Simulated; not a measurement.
# Infrared spectrum of K₂Te from first principles

K₂Te, cubic, space group Fm3̄m (No. 225); a = 7.927 Å. Zone-centre modes computed with LDA by linear response, at the computed lattice constants. Each line is drawn with a width of 4 cm⁻¹, chosen for the plot; the lines are those of transverse modes, and the longitudinal ones of polar modes lie higher.

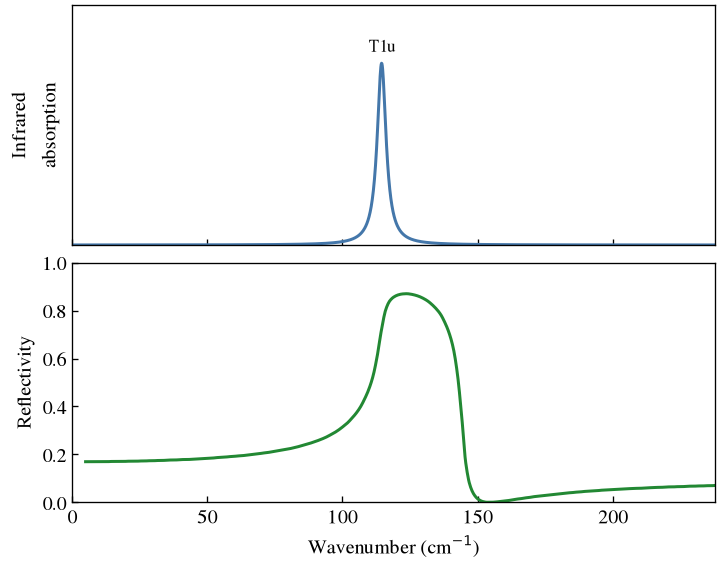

Of the 9 modes at the zone centre three are acoustic. The other 6 lie at two frequencies. Only the T1u mode at 114.5 cm⁻¹ shows in the infrared spectrum. The vibrations raise the dielectric constant from 3.62 (electrons alone) to 5.76. By the Lyddane–Sachs–Teller relation the longitudinal partner of the single infrared mode then lies at 144 cm⁻¹. More than 80 % of the light is reflected from about 115 to 135 cm⁻¹: the reststrahlen band. The reflectivity treats each mode as an oscillator whose damping is assumed to be 2 % of its frequency.

```
frequency (cm⁻¹)  modes  symmetry  infrared (strongest = 100)
           114.5      3       T1u                         100
           117.4      3       T2g                           0
```

The run (DFPT phonons, LDA, K2Te, 3 atoms, k-mesh 6×6×6, cutoff 420 eV) took 29 s on 2 threads of Intel Xeon 6975P-C (Granite Rapids), shared host.
